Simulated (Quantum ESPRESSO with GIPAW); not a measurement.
# ¹⁹F powder pattern of KCaF₃ at rest

KCaF₃ in the orthorhombic space group Pnma. GIPAW with PBEsol, as programmed for Quantum ESPRESSO, gave the shielding tensors, after the atoms had been relaxed in the given cell. Shifts (zero: CFCl₃) follow from the shieldings by a line fitted to 5 measured values of other solids, which scatter about it by 5.3 ppm. The plot shows what one of the F sites, F(2), would give in a powder that doesn't spin, from the shielding tensor alone; couplings to other nuclei are left out, and 3.4 ppm of broadening is added. The tensor is scaled by the slope of the line, as the shift is.

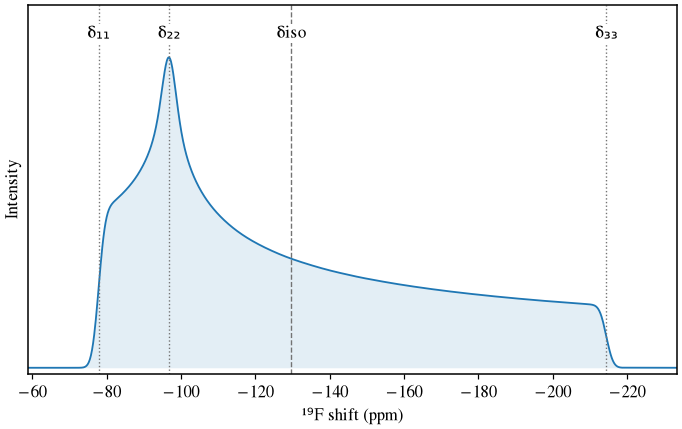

F(2) has two Ca and three K at 2.25 to 3.06 Å. The pattern's two ends give δ₁₁ = −77.9 ppm and δ₃₃ = −214.4 ppm, its peak δ₂₂ = −96.8 ppm. The span is 136.5 ppm and the skew 0.72. Fast spinning at the magic angle would gather all this into one line at the mean, −129.7 ppm. The structure is taken as given: this run doesn't tell whether it is the form that the compound takes at room conditions.

Unless a measurement is named, the values are calculated.

Wall times in the study that this comes from, which may hold more runs than are used here (PBEsol, KCaF3, 20 atoms, k-mesh 3×2×3, cutoff 55 Ry), all on 4 MPI ranks of Arm Neoverse N1, shared host:

| program | run | wall time |
| --- | --- | --- |
| Quantum ESPRESSO's pw.x | SCF | 3 min |
| Quantum ESPRESSO's gipaw.x | NMR shieldings | 28 min |

Each time is that of one step. Some steps read the files of earlier runs, which need not all be listed here.

[This study's Quantum ESPRESSO runs used a patched development version (8.0dev).]
